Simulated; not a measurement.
## Geometry relaxation, with input and output: Cu12S (part 1 of 2)

Cu12S (slab, 13 atoms in the cell), computed with DFT PBE, scalar-relativistic, plane waves, PAW, PAW set soft_1, no spin polarisation.

The structure derives from an entry of the Crystallography Open Database. The input holds or restrains some coordinates. Forces given for the steps count only the free coordinates.

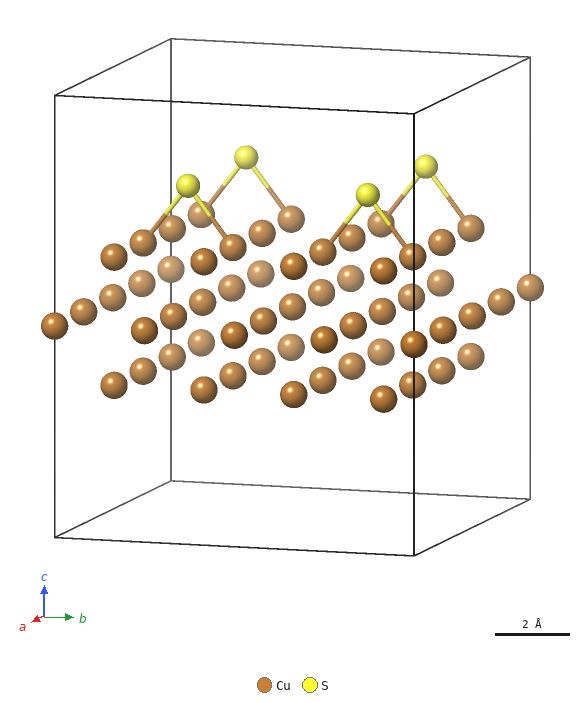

Figure 1. The starting structure (ball-and-stick view of the 2 × 2 repeat of the cell, with the vacuum cut short, seen slightly off an axis). An atom can appear more than once, as a periodic image.

Input:
```yaml
crystal:
  lattice:
    - [5.1319544654, 0.0, 0.0]
    - [0.0, 5.1319544654, 0.0]
    - [0.0, 0.0, 19.027931415]
  atoms:
    - { symbol: Cu, position: [0.25, 0.25, 0.2102172807] }
    - { symbol: Cu, position: [0.25, 0.75, 0.2102172807] }
    - { symbol: Cu, position: [0.75, 0.25, 0.2102172807] }
    - { symbol: Cu, position: [0.75, 0.75, 0.2102172807] }
    - { symbol: Cu, position: [0.0, 0.0, 0.3029241254] }
    - { symbol: Cu, position: [0.0, 0.5, 0.3029241254] }
    - { symbol: Cu, position: [0.5, 0.0, 0.3029241254] }
    - { symbol: Cu, position: [0.5, 0.5, 0.3029241254] }
    - { symbol: Cu, position: [0.25, 0.25, 0.3956253179] }
    - { symbol: Cu, position: [0.25, 0.75, 0.3956253179] }
    - { symbol: Cu, position: [0.75, 0.25, 0.3956253179] }
    - { symbol: Cu, position: [0.75, 0.75, 0.3956253179] }
    - { symbol: S, position: [0.25, 0.5, 0.4815858508] }
basis:
  ecutwfc: 420
kpoints:
  mp_grid: { grid: [5, 5, 1] }
hamiltonian:
  xc: pbe
  pseudopotentials: { kind: paw, paw: { folder: soft_1 } }
scf:
  occupations: { method: gaussian, width: 0.1 }
output:
  forces: true
  eigenvalues: true
relax:
  adjacent_minimum: "off"
  f_tol: 0.025
  max_steps: 16
  constraints:
    - { sites: [0, 1, 2, 3, 4, 5, 6, 7, 8, 9, 10, 11] }
    - { sites: [12], fix: xy }
efield:
  axis: 3
  dipole_correction: true
  ramp_width: 0.04
```

Machine: 8 threads of Arm Neoverse N1, 98 GiB of memory available, shared host.

Launch command:
```bash
dft run input.yaml --threads 8 --pin off --max-ram 22528MiB --backend cpu --events-out ev --progress --plain --runs-dir out
```

What the program printed:
```
Engine: dft, aarch64-unknown-linux-gnu
Pseudopotentials: kind: paw
Pseudopotential: Cu, paw, valence charge 19, recommended cutoff 420 eV (normal), [file]
Pseudopotential: S, paw, valence charge 6, recommended cutoff 420 eV (normal), [file]
Functional definition: PBE
  parameter kappa = 0.804
  parameter beta = 0.06672455060314922
  exchange = pbe_x(kappa = kappa, mu = beta*pi^2/3)
  correlation = pbe_c(beta = beta)
Crystal: 13 atoms, lattice volume = 501.138 Å³
Basis set: ecut = 420 eV, 9751 PW (Γ), exchange–correlation on 72×72×256 points (8 copies of the dense FFT grid, shifted against one another)
Bands: 141, of which v1, the nominal top of the filled ones, is band 117 counted from 1 (116 counted from 0)
Symmetry: 4 space group operations
Space group: Pmm2 (ITA 25), of the structure as read, at distance tolerance 7.9e-5 Å
k-points: 9 of 25
Non-local potential: Cu, projectors of the file, l = 0: 3, l = 1: 2, l = 2: 3, l = 3: 1
Non-local potential: S, projectors of the file, l = 0: 2, l = 1: 2, l = 2: 1
PAW form: soft (Blöchl's): semilocal exchange-correlation on the pseudo side does not see the compensation charge
PAW one-centre angular grid: Cu, 590 points (default); XC on 64 Gauss nodes
PAW one-centre angular grid: S, 110 points (default); XC on 64 Gauss nodes
Initial density: superposition of atomic densities (neutral atoms: chi_scale 0, normalization atom)
Initial wavefunctions: pseudopotential atomic-orbital guess
Functional: x = pbe(κ = 0.804, μ = 0.2195149727645171), c = pbe(β = 0.06672455060314922)
SCF iter   1: F=—  HF=-80410.641062 eV  |F-HF|=—  |Δ(HF+E_count)|=         —  Δρ=1.37e-1  dr2=6.23e1  ethr=3.10e-3  p=-0.000 e·Å  D=-6.39e-5 V/Å  ΔV_dip=0.00 eV  dr2_dipole=8.80e-1  V_vac-E_F(+/−)=4.45/4.45 eV  ⟨swp⟩=9.4  Hψ=6107  notcnv=0  defer=42
efield: sawtooth ramp at fractional position 0.8259 (placed from the atoms, in the widest stretch of the axis that holds none; the zero of the levels goes with the place), width 0.0400; the density the first Hamiltonian is built on has a dipole p = -0.000 e·Å; the dipole correction subtracts the counter field D = -6.39e-5 V/Å, which shifts the + side's vacuum level by +0.00 eV against the − side's; the planar-averaged density in the ramp window peaks in size at 5.1e-5 e/Å³
preconditioner: auto → LDOS  [metal: Δε(μ)=0.072 eV  Ē_g=7.153 eV  σ=0.100 eV  W_gap=0.38  n_scr=110 (ndim 8)  ℏωp=19.5 eV  f_vac=0.619  D(μ)=6.65/eV (n_scr^D=28)  β→1.0]
SCF iter   2: F=—  HF=-80456.510139 eV  |F-HF|=—  |Δ(HF+E_count)|=    4.59e1  Δρ=2.44e-1  dr2=1.76e2  ethr=3.10e-3  p=-0.038 e·Å  D=-1.36e-2 V/Å  ΔV_dip=0.26 eV  dr2_dipole=4.39e-1  V_vac-E_F(+/−)=3.41/3.15 eV  ⟨swp⟩=4.0  Hψ=3875  notcnv=0  defer=149  recentre
SCF iter   3: F=—  HF=-80400.985453 eV  |F-HF|=—  |Δ(HF+E_count)|=    5.55e1  Δρ=3.76e-2  dr2=4.79e0  ethr=3.10e-3  p=-0.150 e·Å  D=-5.40e-2 V/Å  ΔV_dip=1.03 eV  dr2_dipole=5.28e-2  V_vac-E_F(+/−)=5.64/4.62 eV  ⟨swp⟩=4.0  Hψ=3298  notcnv=0  defer=151
SCF iter   4: F=—  HF=-80400.119283 eV  |F-HF|=—  |Δ(HF+E_count)|=   8.66e-1  Δρ=9.21e-3  dr2=3.75e-1  ethr=2.05e-3  p=-0.142 e·Å  D=-5.12e-2 V/Å  ΔV_dip=0.97 eV  dr2_dipole=5.17e-2  V_vac-E_F(+/−)=5.49/4.51 eV  ⟨swp⟩=2.2  Hψ=2110  notcnv=0  defer=145
SCF iter   5: F=—  HF=-80400.091054 eV  |F-HF|=—  |Δ(HF+E_count)|=   2.82e-2  Δρ=4.43e-3  dr2=1.45e-1  ethr=1.60e-4  p=-0.143 e·Å  D=-5.17e-2 V/Å  ΔV_dip=0.98 eV  dr2_dipole=2.98e-2  V_vac-E_F(+/−)=5.53/4.54 eV  ⟨swp⟩=2.0  Hψ=2136  notcnv=0  defer=147
SCF iter   6: F=—  HF=-80400.101803 eV  |F-HF|=—  |Δ(HF+E_count)|=   1.07e-2  Δρ=2.06e-3  dr2=3.47e-2  ethr=6.19e-5  p=-0.139 e·Å  D=-5.01e-2 V/Å  ΔV_dip=0.95 eV  dr2_dipole=6.48e-3  V_vac-E_F(+/−)=5.49/4.53 eV  ⟨swp⟩=2.0  Hψ=1691  notcnv=0  defer=147
SCF iter   7: F=—  HF=-80400.104130 eV  |F-HF|=—  |Δ(HF+E_count)|=   2.33e-3  Δρ=1.48e-3  dr2=1.42e-2  ethr=1.48e-5  p=-0.136 e·Å  D=-4.91e-2 V/Å  ΔV_dip=0.93 eV  dr2_dipole=1.06e-3  V_vac-E_F(+/−)=5.48/4.54 eV  ⟨swp⟩=2.0  Hψ=1699  notcnv=0  defer=147
SCF iter   8: F=—  HF=-80400.103963 eV  |F-HF|=—  |Δ(HF+E_count)|=   1.67e-4  Δρ=3.09e-4  dr2=1.16e-3  ethr=6.07e-6  p=-0.137 e·Å  D=-4.94e-2 V/Å  ΔV_dip=0.94 eV  dr2_dipole=2.72e-4  V_vac-E_F(+/−)=5.49/4.55 eV  ⟨swp⟩=2.0  Hψ=1672  notcnv=0  defer=147
SCF iter   9: F=—  HF=-80400.104069 eV  |F-HF|=—  |Δ(HF+E_count)|=   1.06e-4  Δρ=3.45e-4  dr2=8.09e-4  ethr=4.96e-7  p=-0.137 e·Å  D=-4.94e-2 V/Å  ΔV_dip=0.94 eV  dr2_dipole=1.36e-4  V_vac-E_F(+/−)=5.49/4.55 eV  ⟨swp⟩=2.0  Hψ=1753  notcnv=0  defer=147
SCF iter  10: F=—  HF=-80400.104144 eV  |F-HF|=—  |Δ(HF+E_count)|=   7.45e-5  Δρ=1.63e-4  dr2=2.40e-4  ethr=3.46e-7  p=-0.137 e·Å  D=-4.94e-2 V/Å  ΔV_dip=0.94 eV  dr2_dipole=5.34e-5  V_vac-E_F(+/−)=5.48/4.54 eV  ⟨swp⟩=2.3  Hψ=1493  notcnv=0  defer=147
SCF iter  11: F=-80400.104227 eV  HF=-80400.104227 eV  |F-HF|=6.08e-7  |Δ(HF+E_count)|=   8.29e-5  Δρ=4.29e-5  dr2=1.37e-5  ethr=6.68e-9  p=-0.137 e·Å  D=-4.94e-2 V/Å  ΔV_dip=0.94 eV  dr2_dipole=2.85e-6  V_vac-E_F(+/−)=5.48/4.54 eV  ⟨swp⟩=14.8  Hψ=7535  notcnv=0
WARN: efield: at this solve's end the planar-averaged density reaches 5.03e-5 e/Å³ inside the ramp window [0.7733, 0.9185] (bound 1e-5 e/Å³), and -4.98e-5 e/Å³ on another of its planes; by the running means of the window's planes the mean density over a ramp is at most 1.12e-5 e/Å³, which is held to the bound (the quickstart, § The vacuum guard, A window that rings); the window's nearer edge stands 5.55 Å from this solve's nearest atom along the axis. Its work functions, free energy, forces, stress, dipole, levels and responses can be off, and this figure does not tell by how much. A short vacuum, a low `basis.ecutwfc` or `basis.ecutrho_ratio` and negative occupations (`scf.occupations.method`) can put density there. See the manual's quickstart, § The vacuum guard
SCF 1 converged in 11 iterations: F = -80400.104227 eV  dr2 = 1.37e-5
  greatest PAW one-centre occupation: 1.000 electrons in one spin orbital (limit 2), on the Cu atom at site 11 (counted from 0), in its partial waves of l = 0
relax step   1: F+E_penalty+E_count = -80400.10422731 eV  Δ(F+E_penalty+E_count) = +0.000e0 eV  max|allowed force component| = 1.366e0 eV/Å  Δτ_max = 0.0000 Å  (11 SCF iters, dr2 threshold 1.56e-5 eV, accepted)
Initial density: handed on by an earlier stage of this run
Initial wavefunctions: those handed on with the density
iter 1 solved again at ethr=9.61e-6 eV; its pass at ethr=3.10e-3 eV (dr2=2.25e-2 eV) is discarded
SCF iter   1: F=—  HF=-80400.156426 eV  |F-HF|=—  |Δ(HF+E_count)|=         —  Δρ=1.45e-3  dr2=2.33e-2  ethr=9.61e-6  p=-0.137 e·Å  D=-4.94e-2 V/Å  ΔV_dip=0.94 eV  dr2_dipole=7.53e-3  V_vac-E_F(+/−)=5.51/4.57 eV  ⟨swp⟩=2.3  Hψ=3855  notcnv=0  defer=149
efield: sawtooth ramp at fractional position 0.8259 (handed on by an earlier solve), width 0.0400; the density the first Hamiltonian is built on has a dipole p = -0.137 e·Å; the dipole correction subtracts the counter field D = -4.94e-2 V/Å, which shifts the + side's vacuum level by +0.94 eV against the − side's; the planar-averaged density in the ramp window peaks in size at 5.1e-5 e/Å³
preconditioner: auto → LDOS  [metal: Δε(μ)=0.052 eV  Ē_g=7.950 eV  σ=0.100 eV  W_gap=0.29  n_scr=110 (ndim 8)  ℏωp=19.5 eV  f_vac=0.620  D(μ)=10.01/eV (n_scr^D=66)  β→1.0]
SCF iter   2: F=—  HF=-80400.155301 eV  |F-HF|=—  |Δ(HF+E_count)|=   1.12e-3  Δρ=7.39e-4  dr2=7.88e-3  ethr=9.61e-6  p=-0.144 e·Å  D=-5.20e-2 V/Å  ΔV_dip=0.99 eV  dr2_dipole=2.13e-3  V_vac-E_F(+/−)=5.55/4.56 eV  ⟨swp⟩=2.0  Hψ=1740  notcnv=0  defer=149
SCF iter   3: F=—  HF=-80400.155468 eV  |F-HF|=—  |Δ(HF+E_count)|=   1.67e-4  Δρ=1.21e-3  dr2=6.99e-3  ethr=3.37e-6  p=-0.145 e·Å  D=-5.24e-2 V/Å  ΔV_dip=1.00 eV  dr2_dipole=1.14e-3  V_vac-E_F(+/−)=5.55/4.56 eV  ⟨swp⟩=2.0  Hψ=2175  notcnv=0  defer=149
SCF iter   4: F=—  HF=-80400.154497 eV  |F-HF|=—  |Δ(HF+E_count)|=   9.72e-4  Δρ=5.27e-4  dr2=1.11e-3  ethr=2.99e-6  p=-0.147 e·Å  D=-5.32e-2 V/Å  ΔV_dip=1.01 eV  dr2_dipole=1.73e-4  V_vac-E_F(+/−)=5.56/4.55 eV  ⟨swp⟩=2.0  Hψ=2155  notcnv=0  defer=149
SCF iter   5: F=—  HF=-80400.154385 eV  |F-HF|=—  |Δ(HF+E_count)|=   1.11e-4  Δρ=2.51e-4  dr2=2.32e-4  ethr=4.73e-7  p=-0.148 e·Å  D=-5.36e-2 V/Å  ΔV_dip=1.02 eV  dr2_dipole=2.21e-5  V_vac-E_F(+/−)=5.57/4.55 eV  ⟨swp⟩=3.0  Hψ=1814  notcnv=0  defer=149
SCF iter   6: F=-80400.154351 eV  HF=-80400.154386 eV  |F-HF|=3.49e-5  |Δ(HF+E_count)|=   1.23e-6  Δρ=7.24e-5  dr2=4.01e-5  ethr=4.27e-8  p=-0.149 e·Å  D=-5.36e-2 V/Å  ΔV_dip=1.02 eV  dr2_dipole=9.38e-6  V_vac-E_F(+/−)=5.57/4.55 eV  ⟨swp⟩=11.4  Hψ=6608  notcnv=0
WARN: efield: at this solve's end the planar-averaged density reaches 5.02e-5 e/Å³ inside the ramp window [0.7733, 0.9185] (bound 1e-5 e/Å³), and -4.98e-5 e/Å³ on another of its planes; by the running means of the window's planes the mean density over a ramp is at most 1.12e-5 e/Å³, which is held to the bound (the quickstart, § The vacuum guard, A window that rings); the window's nearer edge stands 5.50 Å from this solve's nearest atom along the axis. Its work functions, free energy, forces, stress, dipole, levels and responses can be off, and this figure does not tell by how much. A short vacuum, a low `basis.ecutwfc` or `basis.ecutrho_ratio` and negative occupations (`scf.occupations.method`) can put density there. See the manual's quickstart, § The vacuum guard
SCF 2 converged in 6 iterations: F = -80400.154351 eV  dr2 = 4.01e-5
relax step   2: F+E_penalty+E_count = -80400.15435145 eV  Δ(F+E_penalty+E_count) = -5.012e-2 eV  max|allowed force component| = 5.132e-1 eV/Å  Δτ_max = 0.0540 Å  (6 SCF iters, dr2 threshold 1.00e-4 eV, accepted)
SCF iter   1: F=—  HF=-80400.164445 eV  |F-HF|=—  |Δ(HF+E_count)|=         —  Δρ=8.46e-4  dr2=8.88e-3  ethr=3.49e-5  p=-0.149 e·Å  D=-5.36e-2 V/Å  ΔV_dip=1.02 eV  dr2_dipole=3.03e-3  V_vac-E_F(+/−)=5.58/4.56 eV  ⟨swp⟩=2.9  Hψ=2397  notcnv=0  defer=146
efield: sawtooth ramp at fractional position 0.8259 (handed on by an earlier solve), width 0.0400; the density the first Hamiltonian is built on has a dipole p = -0.149 e·Å; the dipole correction subtracts the counter field D = -5.36e-2 V/Å, which shifts the + side's vacuum level by +1.02 eV against the − side's; the planar-averaged density in the ramp window peaks in size at 5.0e-5 e/Å³
preconditioner: auto → LDOS  [metal: Δε(μ)=0.040 eV  Ē_g=7.946 eV  σ=0.100 eV  W_gap=0.23  n_scr=110 (ndim 8)  ℏωp=19.5 eV  f_vac=0.619  D(μ)=10.04/eV (n_scr^D=66)  β→1.0]
SCF iter   2: F=—  HF=-80400.163865 eV  |F-HF|=—  |Δ(HF+E_count)|=   5.79e-4  Δρ=4.69e-4  dr2=3.05e-3  ethr=3.80e-6  p=-0.153 e·Å  D=-5.52e-2 V/Å  ΔV_dip=1.05 eV  dr2_dipole=8.82e-4  V_vac-E_F(+/−)=5.61/4.56 eV  ⟨swp⟩=2.1  Hψ=2088  notcnv=0  defer=147
SCF iter   3: F=—  HF=-80400.163823 eV  |F-HF|=—  |Δ(HF+E_count)|=   4.23e-5  Δρ=7.12e-4  dr2=2.75e-3  ethr=1.30e-6  p=-0.154 e·Å  D=-5.55e-2 V/Å  ΔV_dip=1.06 eV  dr2_dipole=5.30e-4  V_vac-E_F(+/−)=5.61/4.56 eV  ⟨swp⟩=2.3  Hψ=2137  notcnv=0  defer=147
SCF iter   4: F=—  HF=-80400.163528 eV  |F-HF|=—  |Δ(HF+E_count)|=   2.95e-4  Δρ=2.78e-4  dr2=3.19e-4  ethr=1.17e-6  p=-0.155 e·Å  D=-5.60e-2 V/Å  ΔV_dip=1.07 eV  dr2_dipole=6.20e-5  V_vac-E_F(+/−)=5.62/4.56 eV  ⟨swp⟩=2.0  Hψ=1731  notcnv=0  defer=147
SCF iter   5: F=—  HF=-80400.163510 eV  |F-HF|=—  |Δ(HF+E_count)|=   1.80e-5  Δρ=1.43e-4  dr2=8.20e-5  ethr=1.36e-7  p=-0.156 e·Å  D=-5.63e-2 V/Å  ΔV_dip=1.07 eV  dr2_dipole=8.21e-6  V_vac-E_F(+/−)=5.62/4.55 eV  ⟨swp⟩=2.9  Hψ=2211  notcnv=0  defer=147
SCF iter   6: F=-80400.163507 eV  HF=-80400.163511 eV  |F-HF|=4.69e-6  |Δ(HF+E_count)|=   1.48e-6  Δρ=3.67e-5  dr2=8.76e-6  ethr=7.03e-9  p=-0.156 e·Å  D=-5.63e-2 V/Å  ΔV_dip=1.07 eV  dr2_dipole=1.83e-6  V_vac-E_F(+/−)=5.62/4.55 eV  ⟨swp⟩=11.4  Hψ=6417  notcnv=0
WARN: efield: at this solve's end the planar-averaged density reaches 5.02e-5 e/Å³ inside the ramp window [0.7733, 0.9185] (bound 1e-5 e/Å³), and -4.98e-5 e/Å³ on another of its planes; by the running means of the window's planes the mean density over a ramp is at most 1.12e-5 e/Å³, which is held to the bound (the quickstart, § The vacuum guard, A window that rings); the window's nearer edge stands 5.47 Å from this solve's nearest atom along the axis. Its work functions, free energy, forces, stress, dipole, levels and responses can be off, and this figure does not tell by how much. A short vacuum, a low `basis.ecutwfc` or `basis.ecutrho_ratio` and negative occupations (`scf.occupations.method`) can put density there. See the manual's quickstart, § The vacuum guard
SCF 3 converged in 6 iterations: F = -80400.163507 eV  dr2 = 8.76e-6
relax step   3: F+E_penalty+E_count = -80400.16350659 eV  Δ(F+E_penalty+E_count) = -9.155e-3 eV  max|allowed force component| = 6.608e-2 eV/Å  Δτ_max = 0.0320 Å  (6 SCF iters, dr2 threshold 1.65e-5 eV, accepted)
SCF iter   1: F=—  HF=-80400.163647 eV  |F-HF|=—  |Δ(HF+E_count)|=         —  Δρ=1.20e-4  dr2=2.34e-4  ethr=9.36e-7  p=-0.156 e·Å  D=-5.63e-2 V/Å  ΔV_dip=1.07 eV  dr2_dipole=8.98e-5  V_vac-E_F(+/−)=5.63/4.56 eV  ⟨swp⟩=2.8  Hψ=2236  notcnv=0
efield: sawtooth ramp at fractional position 0.8259 (handed on by an earlier solve), width 0.0400; the density the first Hamiltonian is built on has a dipole p = -0.156 e·Å; the dipole correction subtracts the counter field D = -5.63e-2 V/Å, which shifts the + side's vacuum level by +1.07 eV against the − side's; the planar-averaged density in the ramp window peaks in size at 5.0e-5 e/Å³
preconditioner: auto → LDOS  [metal: Δε(μ)=0.044 eV  Ē_g=7.950 eV  σ=0.100 eV  W_gap=0.24  n_scr=110 (ndim 8)  ℏωp=19.5 eV  f_vac=0.619  D(μ)=9.90/eV (n_scr^D=66)  β→1.0]
SCF iter   2: F=—  HF=-80400.163648 eV  |F-HF|=—  |Δ(HF+E_count)|=   1.74e-6  Δρ=1.25e-4  dr2=1.10e-4  ethr=9.99e-8  p=-0.157 e·Å  D=-5.66e-2 V/Å  ΔV_dip=1.08 eV  dr2_dipole=2.43e-5  V_vac-E_F(+/−)=5.63/4.55 eV  ⟨swp⟩=2.1  Hψ=2089  notcnv=0
SCF iter   3: F=—  HF=-80400.163652 eV  |F-HF|=—  |Δ(HF+E_count)|=   4.06e-6  Δρ=1.38e-4  dr2=8.59e-5  ethr=4.68e-8  p=-0.157 e·Å  D=-5.66e-2 V/Å  ΔV_dip=1.08 eV  dr2_dipole=1.73e-5  V_vac-E_F(+/−)=5.63/4.55 eV  ⟨swp⟩=2.0  Hψ=2153  notcnv=0
SCF iter   4: F=—  HF=-80400.163679 eV  |F-HF|=—  |Δ(HF+E_count)|=   2.64e-5  Δρ=6.61e-5  dr2=2.30e-5  ethr=3.67e-8  p=-0.157 e·Å  D=-5.67e-2 V/Å  ΔV_dip=1.08 eV  dr2_dipole=4.64e-6  V_vac-E_F(+/−)=5.63/4.55 eV  ⟨swp⟩=2.0  Hψ=1718  notcnv=0
SCF iter   5: F=—  HF=-80400.163677 eV  |F-HF|=—  |Δ(HF+E_count)|=   1.96e-6  Δρ=2.10e-5  dr2=1.51e-6  ethr=9.82e-9  p=-0.157 e·Å  D=-5.68e-2 V/Å  ΔV_dip=1.08 eV  dr2_dipole=1.32e-7  V_vac-E_F(+/−)=5.63/4.55 eV  ⟨swp⟩=2.7  Hψ=1747  notcnv=0
SCF iter   6: F=—  HF=-80400.163677 eV  |F-HF|=—  |Δ(HF+E_count)|=   4.31e-7  Δρ=7.24e-6  dr2=2.18e-7  ethr=6.44e-10  p=-0.157 e·Å  D=-5.68e-2 V/Å  ΔV_dip=1.08 eV  dr2_dipole=2.36e-8  V_vac-E_F(+/−)=5.63/4.55 eV  ⟨swp⟩=3.0  Hψ=1810  notcnv=0
SCF iter   7: F=-80400.163677 eV  HF=-80400.163677 eV  |F-HF|=1.14e-9  |Δ(HF+E_count)|=   1.57e-7  Δρ=4.66e-6  dr2=9.26e-8  ethr=4.27e-11  p=-0.157 e·Å  D=-5.68e-2 V/Å  ΔV_dip=1.08 eV  dr2_dipole=1.86e-9  V_vac-E_F(+/−)=5.63/4.55 eV  ⟨swp⟩=11.0  Hψ=5667  notcnv=0
WARN: efield: at this solve's end the planar-averaged density reaches 5.02e-5 e/Å³ inside the ramp window [0.7733, 0.9185] (bound 1e-5 e/Å³), and -4.98e-5 e/Å³ on another of its planes; by the running means of the window's planes the mean density over a ramp is at most 1.12e-5 e/Å³, which is held to the bound (the quickstart, § The vacuum guard, A window that rings); the window's nearer edge stands 5.46 Å from this solve's nearest atom along the axis. Its work functions, free energy, forces, stress, dipole, levels and responses can be off, and this figure does not tell by how much. A short vacuum, a low `basis.ecutwfc` or `basis.ecutrho_ratio` and negative occupations (`scf.occupations.method`) can put density there. See the manual's quickstart, § The vacuum guard
SCF 4 converged in 7 iterations: F = -80400.163677 eV  dr2 = 9.26e-8
relax step   4: F+E_penalty+E_count = -80400.16367748 eV  Δ(F+E_penalty+E_count) = -1.709e-4 eV  max|allowed force component| = 6.692e-4 eV/Å  Δτ_max = 0.0050 Å  (7 SCF iters, accepted)
```

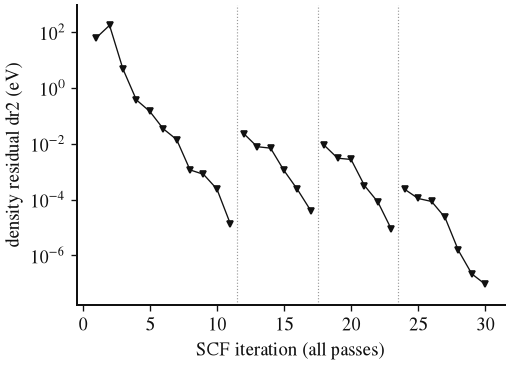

Figure 2. Convergence of the self-consistent field: density residual dr2 against the SCF iteration. The dotted lines part the SCF passes of the relaxation: geometry steps, rejected trials and re-solves on a re-selected basis. The passes take 11, 6, 6 and 7 iterations.

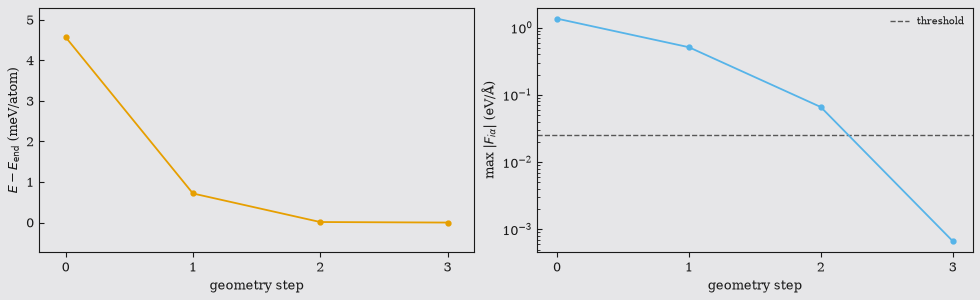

Figure 3. Progress of the restrained relaxation, step by step (the first geometry is step 0 here and step 1 in the log).

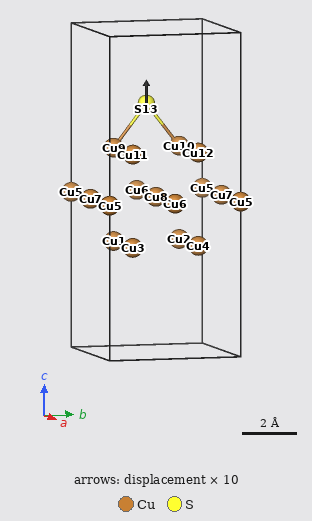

Figure 4. The starting structure with the displacements as black arrows, magnified 10 times (ball-and-stick view of the cell of the calculation, with the vacuum cut short, seen slightly off an axis). S13 moves most: 0.091 Å. Cu stays in place. The lattice vectors keep their values. Among the contacts that change: Cu10–S13 2.079 → 2.151 Å. Among the angles that change: Cu9–S13–Cu10 76.2° → 73.2°. After 3 geometry steps the energy has fallen by 4.6 meV per atom. Largest force component: 1.4 eV/Å at the start, 0.00067 eV/Å at the end. (Atoms are counted from 1 in the order of the input.)

Run time: the PBE relaxation behind this (13 atoms in its input) took 77 s (wall time) on 8 threads of Arm Neoverse N1. The machine was shared with other jobs. The program was a development build.
